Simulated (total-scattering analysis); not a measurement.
# Amorphous 67TiO₂–33SnO₂ (mol %): partial g(r) and coordination numbers

The sample is amorphous 67TiO₂–33SnO₂ (mol %) at 300 K, 498 atoms in a periodic box. The method: classical molecular dynamics, Morse and Coulomb pair potential with partial charges (Pedone, Malavasi, Menziani, Cormack and Segre, J. Phys. Chem. B 110, 11780 (2006)). The density is 3.45 g/cm³. All curves are averages over 8.4 ps. How it was made: 498 atoms placed at random at 4.56 g/cm³, melted at 3500 K for 8 ps, cooled at 25 K/ps. So fast a quench leaves no time for crystals.

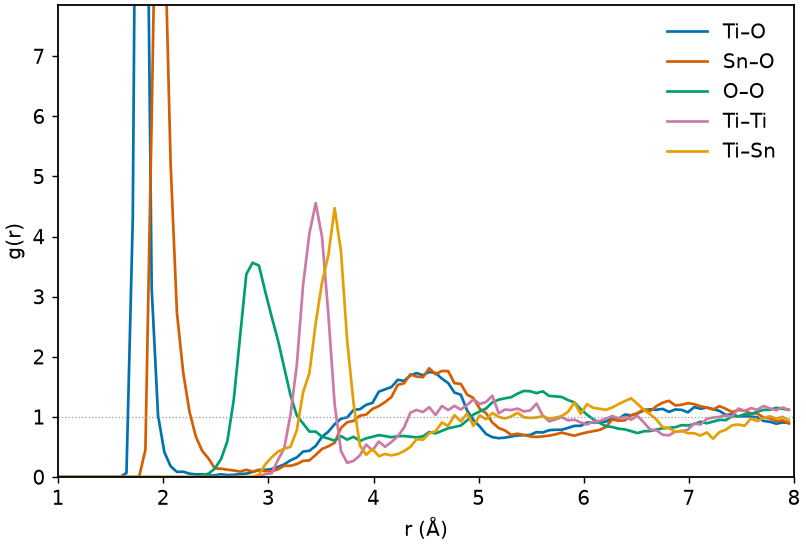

The first peaks of Ti–O and Sn–O run out of the frame, up to g = 19 and 12. The Ti–O curve has its first peak at 1.79 Å and its first minimum at 2.28 Å. Counting up to there gives 4.05 O atoms around each Ti. Seen from O there are 1.35 Ti: the same bonds, shared out over 2.99 times as many atoms. At larger r the curves settle towards 1, since the order is only local. Sn–Sn is left out. O–O, Ti–Ti and Ti–Sn pairs mostly aren't bonded: their first peaks are distances between second neighbours. Where g is still large at the end of a shell, the count depends much on where that end is set.

| pair a–b | first peak (Å) | end of the first shell (Å) | g there | b around a | a around b |
| --- | --- | --- | --- | --- | --- |
| Ti–O | 1.79 | 2.28 | 0.06 | 4.05 | 1.35 |
| Sn–O | 1.96 | 2.86 | 0.10 | 5.06 | 0.84 |
| O–O | 2.87 | 3.86 | 0.63 | 9.60 | 9.60 |
| Ti–Ti | 3.45 | 3.82 | 0.32 | 2.87 | 2.87 |
| Ti–Sn | 3.64 | 4.14 | 0.37 | 1.88 | 3.79 |

Unless a measurement is named, the values are calculated.

The run (LAMMPS, dynamics of 56092 steps in all, Ti111Sn55O332, 498 atoms) took 2.4 min on 1 thread of Intel Xeon Platinum 8488C (Sapphire Rapids), shared host.
